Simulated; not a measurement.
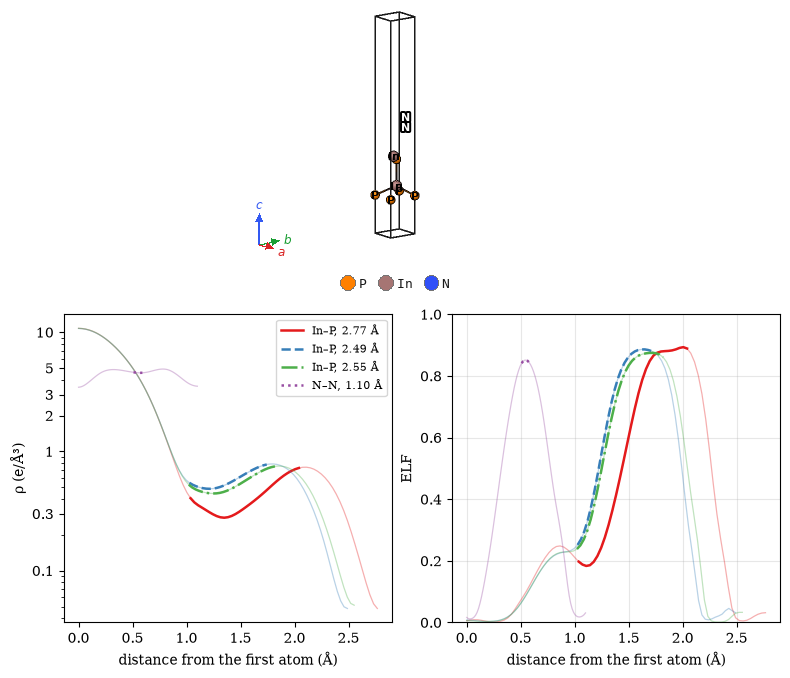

*InPN (slab). Valence electron density and ELF along straight lines between neighbouring atoms. Thin, pale parts lie inside the atomic spheres. The structure is drawn too.*

A point of a scan over the structure, not its minimum; not relaxed (largest force 0.7 eV/Å); PAW files of the earlier set (soft_1).

The calculation used DFT PBE+D3(BJ), scalar-relativistic, plane waves, PAW.

In a PAW calculation such maps are meaningful between the atoms, not at the nuclei.

Compare the contacts.

In–P (2.77 Å): ρ at the midpoint is about 0.28 e/Å³; the ELF peaks at about 0.90 in the valence shell of P, 0.8 Å from its nucleus, and drops to about 0.20 between the two atoms.
In–P (2.49 Å): the density is about 0.49 e/Å³ at the midpoint; the ELF peaks at about 0.90 in the valence shell of P, 0.8 Å from its nucleus, and is about 0.55 at the midpoint.
In–P (2.55 Å): the density is about 0.44 e/Å³ at the midpoint; the ELF peaks at about 0.85 in the valence shell of P, 0.8 Å from its nucleus, and is about 0.55 at the midpoint.
N–N (1.10 Å): ρ is about 4.6 e/Å³ halfway; the ELF peaks at about 0.85 between the atoms.

The PBE+D3(BJ) single point behind this (6 atoms in its input) took 73 s (wall time) on one thread of Arm Neoverse V2, with a peak memory of 0.63 GiB. Command: `dft run input.yaml --threads 1 --pin off --max-ram 3072MiB --backend cpu --events-out ev --progress --plain --runs-dir out`. The host was shared with other jobs. The program was a development build.
